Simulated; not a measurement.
# Charge state 0 of Mg_Ga in GaN (F-43m)

One charge state (0) of a substitutional impurity in GaN (F-43m), run in a cell of 54 host atoms with 1 Ga taken out and 1 Mg put in.

Program: an electronic-structure code. Level of theory: plane-wave PAW DFT, r2SCAN; relaxation and single points of a defect supercell. Results are calculated unless marked as measured.

### 1. The starting structure

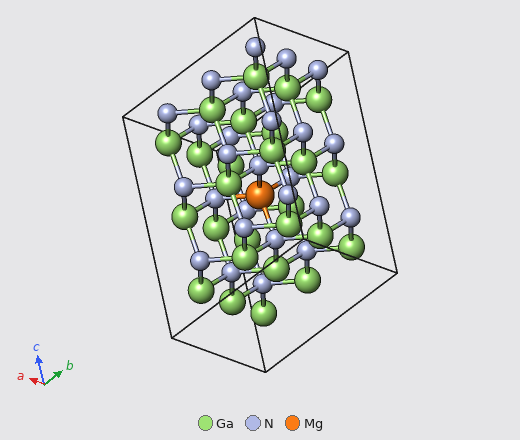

Start, viewed slightly off an axis; gallium green, nitrogen light blue, magnesium orange.

The cell holds 54 atoms: 26 Ga, 27 N and 1 Mg. Its edges and angles: a = 9.542 Å, b = 9.542 Å, c = 9.542 Å, α = 60.0°, β = 60.0°, γ = 60.0°. It derives from GaN (space group F-43m). Nearest the centre at fractional (0.333, 0.667, 0.667): Mg35 at 0.00 Å, N30 at 1.95 Å, N18 at 1.95 Å, N34 at 1.95 Å, N36 at 1.95 Å, Ga33 at 3.18 Å, Ga17 at 3.18 Å, Ga29 at 3.18 Å.

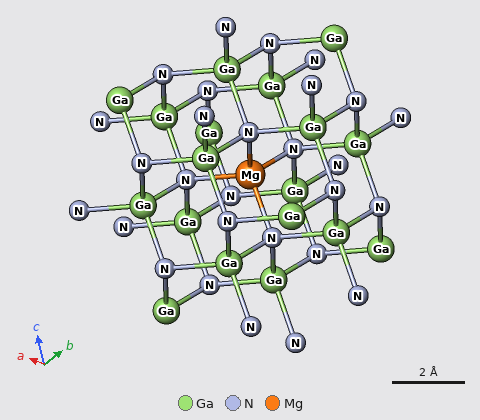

The atoms within 5 Å of the centre.

As a file:

```xyz
54
Lattice="0.0000 6.7473 6.7473 6.7473 0.0000 6.7473 6.7473 6.7473 0.0000" Properties=species:S:1:pos:R:3 pbc="T T T"
Ga    0.0000    0.0000    0.0000
N     1.1245    1.1245    1.1245
Ga    2.2491    2.2491    0.0000
N     3.3736    3.3736    1.1245
Ga    4.4982    4.4982    0.0000
N     5.6227    5.6227    1.1245
Ga    2.2491    0.0000    2.2491
N     3.3736    1.1245    3.3736
Ga    4.4982    2.2491    2.2491
N     5.6227    3.3736    3.3736
Ga    6.7473    4.4982    2.2491
N     7.8718    5.6227    3.3736
Ga    4.4982    0.0000    4.4982
N     5.6227    1.1245    5.6227
Ga    6.7473    2.2491    4.4982
N     7.8718    3.3736    5.6227
Ga    8.9964    4.4982    4.4982
N    10.1209    5.6227    5.6227
Ga    0.0000    2.2491    2.2491
N     1.1245    3.3736    3.3736
Ga    2.2491    4.4982    2.2491
N     3.3736    5.6227    3.3736
Ga    4.4982    6.7473    2.2491
N     5.6227    7.8718    3.3736
Ga    2.2491    2.2491    4.4982
N     3.3736    3.3736    5.6227
Ga    4.4982    4.4982    4.4982
N     5.6227    5.6227    5.6227
Ga    6.7473    6.7473    4.4982
N     7.8718    7.8718    5.6227
Ga    4.4982    2.2491    6.7473
N     5.6227    3.3736    7.8718
Ga    6.7473    4.4982    6.7473
N     7.8718    5.6227    7.8718
Mg    8.9964    6.7473    6.7473
N    10.1209    7.8718    7.8718
Ga    0.0000    4.4982    4.4982
N     1.1245    5.6227    5.6227
Ga    2.2491    6.7473    4.4982
N     3.3736    7.8718    5.6227
Ga    4.4982    8.9964    4.4982
N     5.6227   10.1209    5.6227
Ga    2.2491    4.4982    6.7473
N     3.3736    5.6227    7.8718
Ga    4.4982    6.7473    6.7473
N     5.6227    7.8718    7.8718
Ga    6.7473    8.9964    6.7473
N     7.8718   10.1209    7.8718
Ga    4.4982    4.4982    8.9964
N     5.6227    5.6227   10.1209
Ga    6.7473    6.7473    8.9964
N     7.8718    7.8718   10.1209
Ga    8.9964    8.9964    8.9964
N    10.1209   10.1209   10.1209
```

Screening for the image-charge correction: ε∞ = 6.00, ε0 = 10.56, computed on the host (DFPT, PBEsol, on the r2SCAN cell), and a cell off the functional's own equilibrium shifts the ionic part.

The cell's shortest repeat is 9.5 Å.

Spin is on, and the cell's moment is fixed at 1 μB.

### 2. Geometry, r2SCAN

Random displacements of about 0.05 Å break the site symmetry at the start, so that the relaxation can reach a distorted minimum if there is one. Forces are taken on a 2×2×2 shifted mesh. The electron count is odd, so at least one spin is unpaired; this run locks the moment at 1 μB.

q0_M1.relax/input.yaml

```yaml
crystal:
  lattice:
    - [0.0, 6.74729083, 6.74729083]
    - [6.74729083, 0.0, 6.74729083]
    - [6.74729083, 6.74729083, 0.0]
  atoms:
    - { symbol: Ga, position: [0.0, 0.0, 0.0] }
    - { symbol: "N", position: [0.08333333, 0.08333333, 0.08333333] }
    - { symbol: Ga, position: [0.0, 0.0, 0.33333333] }
    - { symbol: "N", position: [0.08333333, 0.08333333, 0.41666667] }
    - { symbol: Ga, position: [0.0, 0.0, 0.66666667] }
    - { symbol: "N", position: [0.08333333, 0.08333333, 0.75] }
    - { symbol: Ga, position: [0.0, 0.33333333, 0.0] }
    - { symbol: "N", position: [0.08333333, 0.41666667, 0.08333333] }
    - { symbol: Ga, position: [0.0, 0.33333333, 0.33333333] }
    - { symbol: "N", position: [0.08333333, 0.41666667, 0.41666667] }
    - { symbol: Ga, position: [0.0, 0.33333333, 0.66666667] }
    - { symbol: "N", position: [0.08333333, 0.41666667, 0.75] }
    - { symbol: Ga, position: [0.0, 0.66666667, 0.0] }
    - { symbol: "N", position: [0.08333333, 0.75, 0.08333333] }
    - { symbol: Ga, position: [0.0, 0.66666667, 0.33333333] }
    - { symbol: "N", position: [0.08333333, 0.75, 0.41666667] }
    - { symbol: Ga, position: [0.0, 0.66666667, 0.66666667] }
    - { symbol: "N", position: [0.08333333, 0.75, 0.75] }
    - { symbol: Ga, position: [0.33333333, 0.0, 0.0] }
    - { symbol: "N", position: [0.41666667, 0.08333333, 0.08333333] }
    - { symbol: Ga, position: [0.33333333, 0.0, 0.33333333] }
    - { symbol: "N", position: [0.41666667, 0.08333333, 0.41666667] }
    - { symbol: Ga, position: [0.33333333, 0.0, 0.66666667] }
    - { symbol: "N", position: [0.41666667, 0.08333333, 0.75] }
    - { symbol: Ga, position: [0.33333333, 0.33333333, 0.0] }
    - { symbol: "N", position: [0.41666667, 0.41666667, 0.08333333] }
    - { symbol: Ga, position: [0.33333333, 0.33333333, 0.33333333] }
    - { symbol: "N", position: [0.41666667, 0.41666667, 0.41666667] }
    - { symbol: Ga, position: [0.33333333, 0.33333333, 0.66666667] }
    - { symbol: "N", position: [0.41666667, 0.41666667, 0.75] }
    - { symbol: Ga, position: [0.33333333, 0.66666667, 0.0] }
    - { symbol: "N", position: [0.41666667, 0.75, 0.08333333] }
    - { symbol: Ga, position: [0.33333333, 0.66666667, 0.33333333] }
    - { symbol: "N", position: [0.41666667, 0.75, 0.41666667] }
    - { symbol: Mg, position: [0.33333333, 0.66666667, 0.66666667] }
    - { symbol: "N", position: [0.41666667, 0.75, 0.75] }
    - { symbol: Ga, position: [0.66666667, 0.0, 0.0] }
    - { symbol: "N", position: [0.75, 0.08333333, 0.08333333] }
    - { symbol: Ga, position: [0.66666667, 0.0, 0.33333333] }
    - { symbol: "N", position: [0.75, 0.08333333, 0.41666667] }
    - { symbol: Ga, position: [0.66666667, 0.0, 0.66666667] }
    - { symbol: "N", position: [0.75, 0.08333333, 0.75] }
    - { symbol: Ga, position: [0.66666667, 0.33333333, 0.0] }
    - { symbol: "N", position: [0.75, 0.41666667, 0.08333333] }
    - { symbol: Ga, position: [0.66666667, 0.33333333, 0.33333333] }
    - { symbol: "N", position: [0.75, 0.41666667, 0.41666667] }
    - { symbol: Ga, position: [0.66666667, 0.33333333, 0.66666667] }
    - { symbol: "N", position: [0.75, 0.41666667, 0.75] }
    - { symbol: Ga, position: [0.66666667, 0.66666667, 0.0] }
    - { symbol: "N", position: [0.75, 0.75, 0.08333333] }
    - { symbol: Ga, position: [0.66666667, 0.66666667, 0.33333333] }
    - { symbol: "N", position: [0.75, 0.75, 0.41666667] }
    - { symbol: Ga, position: [0.66666667, 0.66666667, 0.66666667] }
    - { symbol: "N", position: [0.75, 0.75, 0.75] }
  host:
    repeats: [3, 3, 3]
    atoms:
      - { symbol: Ga, position: [0.0, 0.0, 0.0] }
      - { symbol: "N", position: [0.25, 0.25, 0.25] }
basis:
  ecutwfc: 500
  xc_grid: 2
hamiltonian:
  xc: r2scan
  pseudopotentials: { kind: paw, paw: { folder: soft_1 } }
kpoints:
  mp_grid: { grid: [2, 2, 2], shift: [0.5, 0.5, 0.5] }
magnetization:
  spin_polarized: true
  initial_magnetization: 1
  spin_locking: { lock_magnetization: hard }
scf:
  occupations: { method: fixed }
  max_iter: 80
output:
  forces: true
  charged_corrections:
    epsilon: 6.0
    static_epsilon: 10.56
    defect_position: [0.333333, 0.666667, 0.666667]
relax:
  f_tol: 0.02
  max_steps: 80
  random_displacement: { amplitude: 0.05, seed: 9601 }
checkpoint:
  write: "../q0_M1.relax.run"
  compress: false
  write_wavefunctions: true
  write_every: 100000
```

The run is started by

```
$ dft run input.yaml --threads 4 --pin off --max-ram 15073MiB --backend cpu --events-out ev --progress --plain --runs-dir out
```

Numbers of over 12 decimals in the logs are rounded to 6 here.

Log:

```text
[... repeated set-up lines and file paths are left out, and long positions are rounded to six places ...]
Warning: This run holds its total moment fixed (magnetization.spin_locking.lock_magnetization: hard) and mixes its density by anderson or broyden (scf.mixing.algorithm, typed or taken by auto). [...]
Engine: dft, aarch64-unknown-linux-gnu
Pseudopotentials: kind: paw
Pseudopotential: Ga, paw, valence charge 13, recommended cutoff 500 eV (meta_gga), soft_1/Ga.paw
Pseudopotential: N, paw, valence charge 5, recommended cutoff 500 eV (meta_gga), soft_1/N.paw
Pseudopotential: Mg, paw, valence charge 10, recommended cutoff 500 eV (meta_gga), soft_1/Mg.paw
Functional definition: r2SCAN
  parameter k0 = 0.174
  parameter k1 = 0.065
  parameter a1 = 4.9479
  exchange = r2scan_x(k0 = k0, k1 = k1, a1 = a1)
  correlation = r2scan_c
Crystal: 54 atoms, lattice volume = 614.353 Å³
Basis set: ecut = 500 eV, 15593 PW (Γ), exchange–correlation on 144×144×144 points (8 copies of the dense FFT grid, shifted against one another)
Bands: 296, of which v1, the nominal top of the filled ones, is band 242 counted from 1 (241 counted from 0)
Symmetry: 1 space group operations
k-points: 4 of 8 (time reversal used)
Non-local potential: Ga, projectors of the file, l = 0: 2, l = 1: 2, l = 2: 3, l = 3: 1
Non-local potential: N, projectors of the file, l = 0: 2, l = 1: 2, l = 2: 1
Non-local potential: Mg, projectors of the file, l = 0: 3, l = 1: 2, l = 2: 1
PAW form: soft (Blöchl's): semilocal exchange-correlation on the pseudo side does not see the compensation charge
PAW frozen core: Ga, regenerated for the run's functional (the file was generated under x = pbe(κ = 0.804, μ = 0.219515), c = pbe(β = 0.066725))
PAW frozen core: N, regenerated for the run's functional (the file was generated under x = pbe(κ = 0.804, μ = 0.219515), c = pbe(β = 0.066725))
PAW frozen core: Mg, regenerated for the run's functional (the file was generated under x = pbe(κ = 0.804, μ = 0.219515), c = pbe(β = 0.066725))
PAW one-centre angular grid: Ga, 590 points (default); XC on 160 Gauss nodes
PAW one-centre angular grid: N, 302 points (default); XC on 160 Gauss nodes
PAW one-centre angular grid: Mg, 302 points (default); XC on 224 Gauss nodes
Initial density: superposition of atomic densities (chi_scale 0.1, normalization cell, long waves kept (reshape's long-wave potential 0.06 eV rms))
Starting moments: Σ|m| = 1 μB on 54 of 54 sites
Initial wavefunctions: pseudopotential atomic-orbital guess
Functional: x = r2scan, c = r2scan; τ floored in thin density (d = 2e-4 eV/Å³)
SCF iter   1: F=—  HF=-110908.466073 eV  |F-HF|=—  |Δ(HF+E_count)|=         —  Δρ=5.78e-2 (↑5.73e-2 ↓5.78e-2)  dr2=6.86e1  dr2_τ=1.92e0  dr2_m=2.90e-2  M=1.000 μB ∫|m|=1.029 μB  β_m=1.20  ethr=3.10e-3  ⟨swp⟩=4.0  Hψ=6284  notcnv=0  defer=384
preconditioner: auto → Resta (q_TF=auto, 2.621 Å⁻¹)  ε∞=4.4  [insulator: Δε(μ)=0.022 eV  Ē_g=17.777 eV  n_scr=168 (ndim 8)  ℏωp=32.7 eV  f_vac=0.000  ε∞_Penn≈4.4]
spin=Collinear: Resta preconditioning applied to the charge; magnetization (m = ρ↑ − ρ↓) channel mixes plain (no charge-response kernel on spin).
SCF iter   2: F=—  HF=-110897.223961 eV  |F-HF|=—  |Δ(HF+E_count)|=    1.12e1  Δρ=3.69e-2 (↑3.69e-2 ↓3.62e-2)  dr2=2.44e1  dr2_τ=1.01e-1  dr2_m=4.65e-3  M=1.000 μB ∫|m|=1.210 μB  β_m=1.20  ethr=3.10e-3  ⟨swp⟩=2.0  Hψ=4401  notcnv=0  defer=405  κ⁻¹=1.0e0(r=1)
SCF iter   3: F=—  HF=-110895.268009 eV  |F-HF|=—  |Δ(HF+E_count)|=    1.96e0  Δρ=1.74e-2 (↑1.66e-2 ↓1.74e-2)  dr2=3.94e0  dr2_τ=2.39e-2  dr2_m=1.00e-2  M=1.000 μB ∫|m|=1.292 μB  β_m=1.20  ethr=3.10e-3  ⟨swp⟩=2.0  Hψ=3878  notcnv=0  defer=408  κ⁻¹=7.5e-2(r=2)
SCF iter   4: F=—  HF=-110895.253046 eV  |F-HF|=—  |Δ(HF+E_count)|=   1.50e-2  Δρ=9.65e-3 (↑9.65e-3 ↓9.43e-3)  dr2=1.27e0  dr2_τ=1.22e-2  dr2_m=1.40e-3  M=1.000 μB ∫|m|=1.235 μB  β_m=1.20  ethr=8.17e-4  ⟨swp⟩=2.0  Hψ=2608  notcnv=0  defer=416  κ⁻¹=1.4e-2(r=3)
SCF iter   5: F=—  HF=-110895.221831 eV  |F-HF|=—  |Δ(HF+E_count)|=   3.12e-2  Δρ=3.07e-3 (↑2.63e-3 ↓3.07e-3)  dr2=1.59e-1  dr2_τ=1.39e-3  dr2_m=3.33e-3  M=1.000 μB ∫|m|=1.212 μB  β_m=1.20  ethr=2.63e-4  ⟨swp⟩=2.4  Hψ=3144  notcnv=0  defer=420  κ⁻¹=9.8e-4(r=4)
SCF iter   6: F=—  HF=-110895.244740 eV  |F-HF|=—  |Δ(HF+E_count)|=   2.29e-2  Δρ=1.89e-3 (↑1.61e-3 ↓1.89e-3)  dr2=4.32e-2  dr2_τ=6.69e-4  dr2_m=1.18e-3  M=1.000 μB ∫|m|=1.228 μB  β_m=1.20  ethr=3.30e-5  ⟨swp⟩=2.0  Hψ=3699  notcnv=0  defer=420  κ⁻¹=6.8e-4(r=5)
SCF iter   7: F=—  HF=-110895.260373 eV  |F-HF|=—  |Δ(HF+E_count)|=   1.56e-2  Δρ=1.34e-3 (↑1.34e-3 ↓1.28e-3)  dr2=1.97e-2  dr2_τ=1.41e-4  dr2_m=2.74e-4  M=1.000 μB ∫|m|=1.228 μB  β_m=1.20  ethr=8.93e-6  ⟨swp⟩=2.5  Hψ=3707  notcnv=0  defer=420  κ⁻¹=2.2e-4(r=6)
SCF iter   8: F=—  HF=-110895.269238 eV  |F-HF|=—  |Δ(HF+E_count)|=   8.86e-3  Δρ=9.28e-4 (↑7.10e-4 ↓9.28e-4)  dr2=7.98e-3  dr2_τ=5.79e-5  dr2_m=3.57e-4  M=1.000 μB ∫|m|=1.226 μB  β_m=1.20  ethr=4.07e-6  ⟨swp⟩=2.0  Hψ=3687  notcnv=0  defer=420  κ⁻¹=7.1e-5(r=7)
SCF iter   9: F=—  HF=-110895.271405 eV  |F-HF|=—  |Δ(HF+E_count)|=   2.17e-3  Δρ=6.45e-4 (↑5.22e-4 ↓6.45e-4)  dr2=4.71e-3  dr2_τ=2.35e-5  dr2_m=1.45e-4  M=1.000 μB ∫|m|=1.227 μB  β_m=1.20  ethr=1.65e-6  ⟨swp⟩=2.0  Hψ=4106  notcnv=0  defer=420  κ⁻¹=2.9e-5(r=8)
[...]
relax step   4: F+E_penalty+E_count = -110896.91945636 eV  Δ(F+E_penalty+E_count) = +5.010e-3 eV  max|allowed force component| = 1.898e-1 eV/Å  Δτ_max = 0.0204 Å  (16 SCF iters, dr2 threshold 5.36e-7 eV, rejected (line search))
relax step   5: F+E_penalty+E_count = -110896.92656831 eV  Δ(F+E_penalty+E_count) = -2.102e-3 eV  max|allowed force component| = 2.557e-2 eV/Å  Δτ_max = 0.0100 Å  (16 SCF iters, accepted)
relax step   6: F+E_penalty+E_count = -110896.92679938 eV  Δ(F+E_penalty+E_count) = -2.311e-4 eV  max|allowed force component| = 6.411e-3 eV/Å  Δτ_max = 0.0041 Å  (10 SCF iters, accepted)
relax step   7: F+E_penalty+E_count = -110896.92681235 eV  Δ(F+E_penalty+E_count) = -1.298e-5 eV  max|allowed force component| = 1.209e-3 eV/Å  Δτ_max = 0.0008 Å  (7 SCF iters, accepted)
[...]
relax step   8: F+E_penalty+E_count = -110896.92681315 eV  Δ(F+E_penalty+E_count) = -7.978e-7 eV  max|allowed force component| = 2.996e-4 eV/Å  Δτ_max = 0.0001 Å  (3 SCF iters, accepted)
NSCF: frozen V_eff on 4 k-points
the band table was solved once a step of the walk had ended and its energy, with any forces and stress, was formed, with the checks that follow a solve (9244 applications of the Hamiltonian). They found nothing against the state; [...]
iter 1 solved again at ethr=1.35e-11 eV; its pass at ethr=3.10e-3 eV (dr2=6.53e-8 eV) is discarded
SCF iter   1: F=—  HF=-110896.926813 eV  |F-HF|=—  |Δ(HF+E_count)|=         —  Δρ=2.69e-6 (↑2.63e-6 ↓2.69e-6)  dr2=6.53e-8  dr2_τ=3.56e-10  dr2_m=1.17e-10  M=1.000 μB ∫|m|=1.236 μB  β_m=1.20  ethr=1.35e-11  ⟨swp⟩=1.0  Hψ=6592  notcnv=0
SCF iter   2: F=-110896.926813 eV  HF=-110896.926813 eV  |F-HF|=9.02e-10  |Δ(HF+E_count)|=  3.20e-10  Δρ=1.87e-6 (↑1.87e-6 ↓1.87e-6)  dr2=3.48e-8  dr2_τ=1.18e-10  dr2_m=1.87e-11  M=1.000 μB ∫|m|=1.236 μB  ethr=1.35e-11  ⟨swp⟩=2.0  Hψ=4332  notcnv=0
SCF 9 converged in 2 iterations: F = -110896.926813 eV  dr2 = 3.48e-8
NSCF: frozen V_eff on 4 k-points
the band table was solved once a step of the walk had ended and its energy, with any forces and stress, was formed, with the checks that follow a solve (7115 applications of the Hamiltonian). They found nothing against the state; [...]
SCF converged after 2 iterations
Stability not checked: this state was not tested for a lower state beside it, because the mixer in use, unlike msr1, does not test its closes by its own steps (another_mixer; see scf.mixing.algorithm and scf.lower_state_search)
Magnetization: 1.0000 μB (242.0000 up, 241.0000 down)
Absolute magnetization: 1.2374 μB (∫|ρ↑−ρ↓|, with the PAW one-centre terms)
Spin contamination: 0.0020 ħ² per cell (⟨S²⟩ above its minimum at these occupations)
Per-site moments (μB) at R_I (Å): [(0.000357617, 0.803162), (0.015841, 0.803996), (0.000363869, 0.802736), [... 51 left out ...]
Free energy (F): -110896.926813 eV
Harris-Foulkes:  -110896.926813 eV  (|F-HF|=9.02e-10)
Internal energy: -110896.926813 eV  (E = F + TS)
E sigma→0 (E₀):  -110896.926813 eV
Fermi energy:    9.355072 (↑ 9.238847, ↓ 9.355072) eV
--- Per-component energies (eV) ---
  E_band       = -742.236314
  E_kinetic    = 6454.193680
  E_local      = -38624.171627  (includes V_loc(G=0)·N_el)
  E_nonlocal   = -1148.935388
  E_hartree    = 23981.153759
  E_xc         = -3097.762001
  E_vxc        = -3762.710557  (∫ρ·V_xc dr)
  E_paw        = -56108.113512  (= ΣΔE_a)
  E_vpaw       = -11829.038786  (= ΣTr[D̂ρ^β])
  E_aug_tail   = 0.000454  (compensation charges beyond the density's cutoff)
  E_vtau       = 206.118765  (kinetic-family band-sum trace: ∫τ·v_τ [+ j·A + Jᵃ·Aᵃ] dr)
  E_ewald      = -42335.488021
  E_core_change = -17.804157  (= ΣΔE_core)
  E_smearing   = -0.000000  (= −TS)
  E_closure    = -0.000000  (closes the sum)
  Σ components = -110896.926813   (vs F -110896.926813, Δ=0.00e0)
--- Forces (eV/Å), atoms counted from 1 ---
  atom   1  Ga    -0.00001798     0.00021657    -0.00012762
  atom   2  N      0.00018756     0.00019651     0.00006433
  [... 14 atoms left out ...]
  atom  17  Ga     0.00005580     0.00012935    -0.00004047
  atom  18  N      0.00015329    -0.00024412     0.00000743
  [... 6 atoms left out ...]
  atom  25  Ga    -0.00008230     0.00027662    -0.00019999
  [... 3 atoms left out ...]
  atom  29  Ga     0.00007229     0.00013016    -0.00012247
  atom  30  N     -0.00004170     0.00002805    -0.00003078
  [... 2 atoms left out ...]
  atom  33  Ga     0.00012083     0.00019444     0.00000572
  atom  34  N     -0.00000170    -0.00013136     0.00004117
  atom  35  Mg    -0.00002619     0.00011023     0.00003418
  atom  36  N      0.00000831    -0.00019610    -0.00009667
  [... 10 atoms left out ...]
  atom  47  Ga     0.00001326     0.00021523    -0.00027207
  [... 7 atoms left out ...]
  max |Σ_I F_I| component: 4.47e-3 eV/Å
--- Band table (eV; the first three rows and the last of 8) ---
  k-point 0 ↑: bands = ["-66.1076", "-31.2343", "-31.2300", "-31.2154", [... 288 left out ...] "18.8138", "18.9241", "19.6763", "20.0834"]
  k-point 1 ↑: bands = ["-66.1076", "-31.2343", "-31.2300", "-31.2154", [... 288 left out ...] "18.4078", "19.0432", "19.2467", "19.5321"]
  [... further k-points left out ...]
--- Relaxed structure (8 steps of the walk, 7 accepted, 0 SCFs on fresh bases) ---
  F+E_penalty+E_count = -110896.92681315 eV   max|allowed force component| = 2.996e-4 eV/Å
  atoms:
    - { symbol: Ga, position: [0.000761, 0.000145, -0.000716] }
    - { symbol: N, position: [0.083826, 0.083681, 0.082849] }
    [... 14 atoms left out ...]
    - { symbol: Ga, position: [-0.000150, 0.667552, 0.666899] }
    - { symbol: N, position: [0.072159, 0.754127, 0.753076] }
    [... 6 atoms left out ...]
    - { symbol: Ga, position: [0.334382, 0.333824, -0.001449] }
    [... 3 atoms left out ...]
    - { symbol: Ga, position: [0.334437, 0.333172, 0.666955] }
    - { symbol: N, position: [0.420413, 0.406191, 0.752882] }
    [... 2 atoms left out ...]
    - { symbol: Ga, position: [0.334374, 0.667546, 0.332346] }
    - { symbol: N, position: [0.420632, 0.754155, 0.404558] }
    - { symbol: Mg, position: [0.333921, 0.666968, 0.666458] }
    - { symbol: N, position: [0.419892, 0.753459, 0.752357] }
    [... 10 atoms left out ...]
    - { symbol: Ga, position: [0.666049, 0.333781, 0.666914] }
    [... 7 atoms left out ...]
```

Elapsed: 21 min, on 4 threads of Arm Neoverse V1, shared host; peak memory 6.1 GiB; 82 min of CPU time.

[end of part 1 of 2]

[Logs are printed without paths, hosts, clocks, repeated set-up lines and the standing remarks that a program may print on its own settings, such as how far it seeks lower states.]

[Hosts, paths, dates, database ids (printed as entryN), source tags and the programs' standing remarks are cut or masked in the printed files.]

[A defect's name tells the site on which it was built; relaxed atoms can leave that site.]

[For some hosts the program warned that the k-mesh of the response run may be too coarse for force constants and the static dielectric constant; such warnings are not shown here.]
